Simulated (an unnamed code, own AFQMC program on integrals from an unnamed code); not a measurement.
# The sulfur atom (quintet): quantum Monte Carlo beside coupled cluster, 6-31G, part 3 of 3

unnamed code, Gaussian basis, and an in-house AFQMC program on its integrals; all values are calculated; 6-31G, frozen cores.

## (19) CCSDTQ on UHF

File in.yaml:

```yaml
crystal:
  periodic: [false, false, false]
  atoms:
    - {symbol: S, position_ang: [0.000000, 0.000000, 0.000000]}
basis:
  gaussian: {orbitals: 6-31G}
magnetization: {spin_polarized: true, initial_magnetization: 4}
correlation: {method: ccsdtq, electrons: outside_noble_gas}
```

The run is started by

```
dft run in.yaml --threads 1 --pin off --events-out ev --progress --plain --max-ram 1382MiB
```

The program printed, shortened:

```text
Functional definition: HF
  name "HF"
  cite "Fock, Z. Phys. 61, 126 (1930) doi:10.1007/BF01340294"
  parent pbe
[...]
78 factors; integrals over basis functions are off by at most 2.1e-8 eV
[...]
mean field -10804.37239083 eV, -397.0533618962 hartree, gradient 5.3e-7 eV, S^2 6.000001; 3 other end points of the search recorded, 0 dependent functions left out
[...]
5 core orbitals not correlated: weight in the atoms' cores, before any rotation towards them, 1.000 or more for the frozen orbitals, at most 0.000 for the correlated occupied ones
reference -10804.37239083 eV, -397.0533618962 hartree; 5, 1 occupied and 3, 7 virtual orbitals, 78 factors
second order -0.51151602 eV of doubles, -0.00000000 eV of singles
cycle   1  -0.72006337 eV  change   -2.1e-1 eV  update   5.5e-2
[...]
cycle   9  -0.89959164 eV  change   -1.2e-7 eV  update   3.4e-8
Total energy: -10805.27198247 eV, -397.0864212793 hartree
```

It took 4 s on 1 thread of Arm Neoverse V1, shared host.

From the report: ⟨S²⟩ of the determinant 6.000 (pure quintet: 6.00); correlation -0.8996 eV; T1 0.004; largest double amplitude 0.11.

## (20) Phaseless AFQMC, CISD trial on UHF

It reads the integrals that the CCSD(T) run on this determinant wrote.

The run is started by

```
afqmc ham --method phaseless --trial cisd --walkers 200 --populations 1 --least-time 40 --time-step 0.005 --steps-per-block 50 --equilibration-blocks 28 --max-blocks 300 --target-error 0.00029 --factor-cut 1e-05 --start spin_pure --seed 709 --release-times 0.24,0.5,1,1.5 --release-step 0.02 --release-every 4 --taylor-order 6
```

The program printed:

```text
orbitals 8  electrons 5 1  factors 29 of 61
reference energy -397.05336035 Eh
CCSD correlation -0.03274225 Eh in 8 cycles, weight of the determinant in the CISD state 0.9557
energy of the start -397.086103 Eh
 block  time / (1/Eh)  mean weight  energy / Eh
     1     0.250  0.9997  -397.086114
     2     0.500  1.0000  -397.086168
     3     0.750  1.0001  -397.086197
     4     1.000  0.9999  -397.086210
     5     1.250  1.0004  -397.086231
     6     1.500  1.0003  -397.086214
     7     1.750  0.9996  -397.086229
     8     2.000  1.0000  -397.086214
     9     2.250  0.9996  -397.086254
    10     2.500  1.0005  -397.086309
    13     3.250  1.0003  -397.086412
    17     4.250  1.0000  -397.086309
    21     5.250  1.0000  -397.086344
    25     6.250  1.0000  -397.086285
    29     7.250  0.9999  -397.086606
    33     8.250  1.0000  -397.086342
    37     9.250  0.9999  -397.086430
    41    10.250  1.0000  -397.086239
    45    11.250  1.0000  -397.086299
    49    12.250  0.9999  -397.086378
    53    13.250  1.0000  -397.086390
    57    14.250  1.0001  -397.086393
    61    15.250  1.0002  -397.086361
    65    16.250  0.9994  -397.086409
    69    17.250  1.0006  -397.086392
    73    18.250  0.9975  -397.086363
    77    19.250  0.9996  -397.086541
    81    20.250  1.0001  -397.086361
    85    21.250  1.0001  -397.086394
    89    22.250  1.0003  -397.086314
    93    23.250  0.9996  -397.086545
    97    24.250  1.0001  -397.086396
   101    25.250  1.0002  -397.086378
   105    26.250  0.9997  -397.086471
   109    27.250  1.0000  -397.086506
   113    28.250  1.0000  -397.086382
   117    29.250  0.9997  -397.086287
   121    30.250  1.0003  -397.086468
   125    31.250  0.9998  -397.086519
   129    32.250  1.0001  -397.086411
   133    33.250  0.9998  -397.086450
   137    34.250  1.0000  -397.086461
   141    35.250  1.0003  -397.086261
   145    36.250  0.9999  -397.086417
   149    37.250  0.9999  -397.086403
   153    38.250  1.0000  -397.086295
   157    39.250  1.0004  -397.086395
   161    40.250  0.9999  -397.086409
   165    41.250  0.9999  -397.086238
   169    42.250  1.0001  -397.086461
   173    43.250  0.9998  -397.086286
   177    44.250  0.9997  -397.086376
   181    45.250  0.9998  -397.086706
   185    46.250  0.9994  -397.086412
blocks merged  error / Eh  count
     1  0.000007  160
     2  0.000009  80
     4  0.000011  40
     8  0.000012  20
    16  0.000013  10
released: time / (1/Eh)  energy / Eh  error  mean overlap
  0.24  -397.086410  0.000014  1.0004
  0.50  -397.086417  0.000016  0.9976
  1.00  -397.086424  0.000011  0.9934
  1.50  -397.086428  0.000014  0.9867
energy -397.086397 +/- 0.000012 Eh
```

Hardware: 1 thread of Arm Neoverse V1, shared host.

Energy -10805.2713 ± 0.0003 eV. Caveats: constraint bias not in the error.

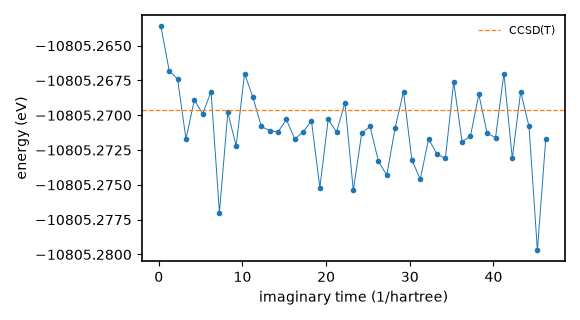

Block energies along the walk.

## (21) Phaseless AFQMC, single-determinant trial on UHF

It reads the integrals that the CCSD(T) run on this determinant wrote.

The run is started by

```
afqmc ham --method phaseless --trial hf --walkers 400 --populations 1 --least-time 40 --time-step 0.005 --steps-per-block 20 --equilibration-blocks 112 --max-blocks 600 --target-error 0.00087 --factor-cut 1e-05 --start spin_pure --seed 8830 --taylor-order 6
```

The program printed:

```text
orbitals 8  electrons 5 1  factors 29 of 61
reference energy -397.05336035 Eh
CCSD correlation -0.03274225 Eh in 8 cycles, weight of the determinant in the CISD state 0.9557
energy of the start -397.053360 Eh
 block  time / (1/Eh)  mean weight  energy / Eh
     1     0.100  0.9999  -397.056266
     2     0.200  1.0001  -397.058773
     3     0.300  1.0001  -397.061196
     4     0.400  1.0002  -397.063142
     5     0.500  1.0001  -397.064732
     6     0.600  0.9999  -397.066883
     7     0.700  1.0000  -397.068217
     8     0.800  1.0002  -397.069827
     9     0.900  1.0002  -397.070072
    10     1.000  1.0001  -397.071099
    13     1.300  1.0001  -397.074104
    25     2.500  0.9999  -397.078257
    37     3.700  1.0003  -397.081744
    49     4.900  1.0000  -397.086990
    61     6.100  0.9998  -397.081633
    73     7.300  0.9998  -397.083091
    85     8.500  0.9997  -397.083441
    97     9.700  0.9997  -397.087389
   109    10.900  0.9999  -397.083283
   121    12.100  1.0002  -397.083315
   133    13.300  0.9999  -397.088287
   145    14.500  0.9998  -397.085021
   157    15.700  1.0002  -397.086116
   169    16.900  0.9999  -397.083289
   181    18.100  0.9975  -397.086144
   193    19.300  0.9998  -397.084123
   205    20.500  1.0012  -397.095697
   217    21.700  1.0001  -397.083195
   229    22.900  1.0002  -397.084927
   241    24.100  1.0004  -397.081834
   253    25.300  0.9999  -397.083050
   265    26.500  0.9997  -397.082063
   277    27.700  1.0001  -397.083377
   289    28.900  1.0000  -397.081819
   301    30.100  0.9999  -397.084152
   313    31.300  0.9998  -397.082604
   325    32.500  1.0000  -397.085123
   337    33.700  1.0002  -397.081357
   349    34.900  0.9997  -397.082252
   361    36.100  1.0003  -397.081679
   373    37.300  0.9999  -397.084848
   385    38.500  1.0001  -397.081269
   397    39.700  0.9999  -397.084118
   409    40.900  1.0001  -397.083611
   421    42.100  0.9996  -397.083956
   433    43.300  1.0000  -397.083901
   445    44.500  0.9999  -397.082633
   457    45.700  0.9999  -397.081005
   469    46.900  1.0001  -397.083785
   481    48.100  0.9997  -397.081181
   493    49.300  0.9999  -397.080760
   505    50.500  1.0000  -397.080498
blocks merged  error / Eh  count
     1  0.000116  400
     2  0.000154  200
     4  0.000205  100
     8  0.000260  50
    16  0.000334  25
    32  0.000446  12
energy -397.083736 +/- 0.000334 Eh
```

Energy -10805.1989 ± 0.0091 eV. The run doesn't count as converged. Caveats: constraint bias not in the error; error not settled. The error still grows with block length (0.0071 to 0.0121 eV), so the bar may be too small.

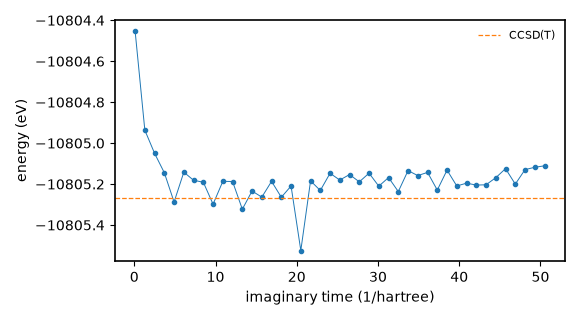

Block energies along the walk.

## (22) Free-projection AFQMC, CISD trial on UHF

It reads the integrals that the CCSD(T) run on this determinant wrote.

The run is started by

```
afqmc ham --method free --trial cisd --walkers 200 --time-step 0.03 --max-blocks 80 --target-error 0.00029 --factor-cut 1e-05 --seed 1556 --times 0,0.3,0.6,1.2,1.8,2.4,3.6,4.8,6 --taylor-order 8
```

The program printed:

```text
orbitals 8  electrons 5 1  factors 29 of 61
reference energy -397.05336035 Eh
CCSD correlation -0.03274225 Eh in 8 cycles, weight of the determinant in the CISD state 0.9557
repeat  energy at the last time / Eh  error
    10  -397.086448  0.000018
    20  -397.086426  0.000012
    30  -397.086441  0.000011
time / (1/Eh)  energy / Eh  error  mean overlap
  0.00  -397.086103  0.000001  1.0472
  0.30  -397.086241  0.000005  1.0461
  0.60  -397.086320  0.000006  1.0464
  1.20  -397.086378  0.000008  1.0441
  1.80  -397.086416  0.000011  1.0444
  2.40  -397.086423  0.000010  1.0424
  3.60  -397.086432  0.000013  1.0448
  4.80  -397.086406  0.000012  1.0486
  6.00  -397.086441  0.000011  1.0484
energy -397.086441 +/- 0.000011 Eh
```

Energy -10805.2725 ± 0.0003 eV. Caveats: remainder of the start not in the error.

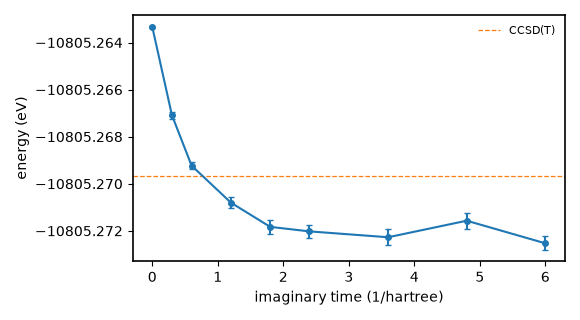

Energy against projection time, with error bars.

## (23) Free-projection AFQMC, first-order trial on UHF (settings varied)

It reads the integrals that the CCSD(T) run on this determinant wrote.

The run is started by

```
afqmc ham --method free --trial mp1 --walkers 100 --time-step 0.05 --max-blocks 60 --target-error 0.00058 --factor-cut 1e-05 --seed 5427 --times 0.0,0.4,0.8,1.6,2.4 --taylor-order 4
```

The program printed:

```text
orbitals 8  electrons 5 1  factors 29 of 61
reference energy -397.05336035 Eh
CCSD correlation -0.03274225 Eh in 8 cycles, weight of the determinant in the CISD state 0.9557
repeat  energy at the last time / Eh  error
    10  -397.086496  0.000408
    20  -397.086397  0.000336
    30  -397.086289  0.000267
time / (1/Eh)  energy / Eh  error  mean overlap
  0.00  -397.086095  0.000210  1.0245
  0.40  -397.086078  0.000180  1.0266
  0.80  -397.086082  0.000206  1.0276
  1.60  -397.086750  0.000207  1.0123
  2.40  -397.086397  0.000281  1.0184
energy -397.086397 +/- 0.000281 Eh
```

Hardware: 1 thread of Arm Neoverse V1, shared host.

Energy -10805.2713 ± 0.0077 eV. Caveats: remainder of the start not in the error.

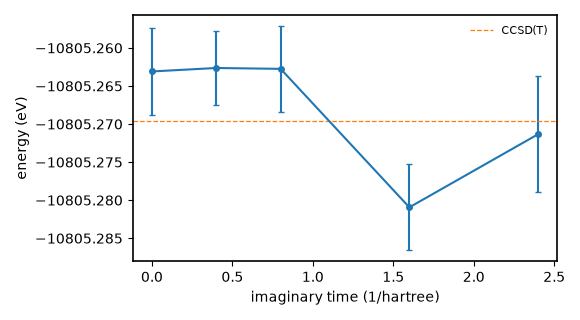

Energy against projection time, with error bars.

## (24) Phaseless AFQMC, first-order trial on UHF (settings varied)

It reads the integrals that the CCSD(T) run on this determinant wrote.

The run is started by

```
afqmc ham --method phaseless --trial mp1 --walkers 10 --populations 1 --least-time 40 --time-step 0.02 --steps-per-block 10 --equilibration-blocks 30 --max-blocks 100 --target-error 0.00058 --factor-cut 1e-05 --start determinant --seed 7330 --taylor-order 8
```

The program printed:

```text
orbitals 8  electrons 5 1  factors 29 of 61
reference energy -397.05336035 Eh
CCSD correlation -0.03274225 Eh in 8 cycles, weight of the determinant in the CISD state 0.9557
energy of the start -397.072158 Eh
 block  time / (1/Eh)  mean weight  energy / Eh
     1     0.200  1.0032  -397.073427
     2     0.400  0.9949  -397.074527
     3     0.600  1.0025  -397.077307
     4     0.800  1.0060  -397.079448
     5     1.000  1.0050  -397.080467
     6     1.200  1.0001  -397.080684
     7     1.400  0.9958  -397.079715
     8     1.600  0.9972  -397.078210
     9     1.800  0.9996  -397.080653
    10     2.000  1.0018  -397.080449
    13     2.600  1.0013  -397.088274
    16     3.200  0.9985  -397.087978
    19     3.800  1.0026  -397.081777
    22     4.400  1.0007  -397.078549
    25     5.000  0.9975  -397.082546
    28     5.600  1.0027  -397.078850
    31     6.200  0.9959  -397.081465
    34     6.800  0.9957  -397.082164
    37     7.400  1.0034  -397.084663
    40     8.000  1.0024  -397.082984
    43     8.600  1.0012  -397.084842
    46     9.200  0.9995  -397.084407
    49     9.800  1.0000  -397.099800
    52    10.400  1.0022  -397.086568
    55    11.000  0.9988  -397.082998
    58    11.600  0.9971  -397.083682
    61    12.200  1.0014  -397.083341
    64    12.800  1.0051  -397.082694
    67    13.400  1.0046  -397.079403
    70    14.000  0.9843  -397.086653
    73    14.600  1.0025  -397.086788
    76    15.200  0.9998  -397.086295
    79    15.800  1.0052  -397.089288
    82    16.400  1.0061  -397.085217
    85    17.000  1.0008  -397.082794
    88    17.600  1.0029  -397.081555
    91    18.200  1.0021  -397.081875
    94    18.800  1.0032  -397.083565
    97    19.400  1.0001  -397.085789
   100    20.000  1.0032  -397.092528
   103    20.600  0.9953  -397.089795
   106    21.200  0.9979  -397.086452
   109    21.800  1.0055  -397.090462
   112    22.400  0.9996  -397.088924
   115    23.000  1.0051  -397.094306
   118    23.600  1.0035  -397.097109
   121    24.200  1.0033  -397.079741
   124    24.800  0.9999  -397.079902
   127    25.400  0.9977  -397.077749
   130    26.000  1.0056  -397.078908
blocks merged  error / Eh  count
     1  0.000587  100
     2  0.000771  50
     4  0.001047  25
     8  0.001197  12
energy -397.085859 +/- 0.001047 Eh
```

Hardware: 1 thread of Arm Neoverse V1, shared host.

Energy -10805.2567 ± 0.0285 eV. The run doesn't count as converged. Caveats: constraint bias not in the error; error not settled; error above the target.

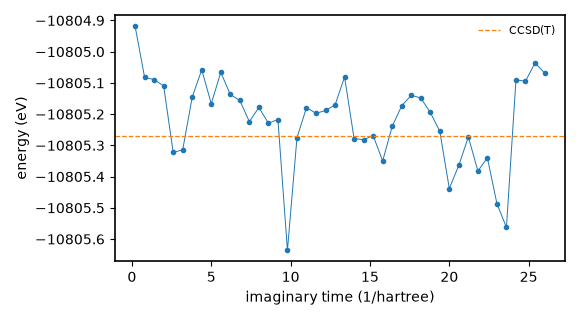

Block energies along the walk.

## (25) AFQMC on the ladder

On the ROHF determinant, counted from full CI (exact for this spin and basis):

| level | energy (eV) | from full CI (meV) | statistical error (meV) |
| --- | --- | --- | --- |
| HF | -10804.3723 | +899.6 |  |
| MP2 | -10804.8838 | +388.1 |  |
| CCSD | -10805.2633 | +8.7 |  |
| CCSD(T) | -10805.2696 | +2.3 |  |
| CCSDT(Q) | -10805.2720 | -0.1 |  |
| CCSDTQ | -10805.2719 | 0.0 |  |
| full CI | -10805.2719 | 0.0 |  |
| Phaseless AFQMC, CISD trial, step 0.005, 200 walkers | -10805.2714 | +0.5 | 0.3 |
| Free-projection AFQMC, CISD trial, step 0.03, 200 walkers | -10805.2723 | -0.4 | 0.4 |
| Free-projection AFQMC, first-order trial, step 0.05, 100 walkers | -10805.2657 | +6.2 | 5.6 |

The full CI on restricted orbitals is not used as the yardstick for these unrestricted rows.

On the UHF determinant, counted from CCSDTQ (a yardstick, not exact):

```csv
level,energy (eV),from CCSDTQ (meV),statistical error (meV)
HF,-10804.3723,+899.6,
MP2,-10804.8839,+388.1,
CCSD,-10805.2633,+8.7,
CCSD(T),-10805.2697,+2.3,
CCSDT(Q),-10805.2721,-0.1,
CCSDTQ,-10805.2720,0.0,
"Phaseless AFQMC, CISD trial, step 0.005, 200 walkers",-10805.2713,+0.7,0.3
"Free-projection AFQMC, CISD trial, step 0.03, 200 walkers",-10805.2725,-0.5,0.3
"Free-projection AFQMC, first-order trial, step 0.05, 100 walkers",-10805.2713,+0.6,7.7
```

The functionals' totals stand on their own zeros and serve differences with other points: PBE -10816.084 eV; r2SCAN -10819.763 eV; PBE0 -10816.943 eV; B3LYP -10821.106 eV; wB97M-V -10820.205 eV; B2PLYP -10816.449 eV.

## (26) Summary of results

This closing draws on all 3 parts.

```
                                              quantity           value
                          CCSD(T) on ROHF from full CI        +2.3 meV
      Phaseless AFQMC, CISD trial on ROHF from full CI  +0.5 ± 0.3 meV
Free-projection AFQMC, CISD trial on ROHF from full CI  -0.4 ± 0.4 meV
                            CCSD(T) on UHF from CCSDTQ        +2.3 meV
        Phaseless AFQMC, CISD trial on UHF from CCSDTQ  +0.7 ± 0.3 meV
  Free-projection AFQMC, CISD trial on UHF from CCSDTQ  -0.5 ± 0.3 meV
```

In words: On ROHF the phaseless walk with the CISD trial lies +0.5 meV from full CI, within three error bars. Free projection has no constraint; at the last time it gives -0.4 ± 0.4 meV. On UHF the phaseless walk with the CISD trial lies +0.7 meV from CCSDTQ, within three error bars. Free projection has no constraint; at the last time it gives -0.5 ± 0.3 meV, and from a start that isn't spin pure other spins can mix in. Error bars are statistical and leave out the constraint, the time step and what remains of the start.
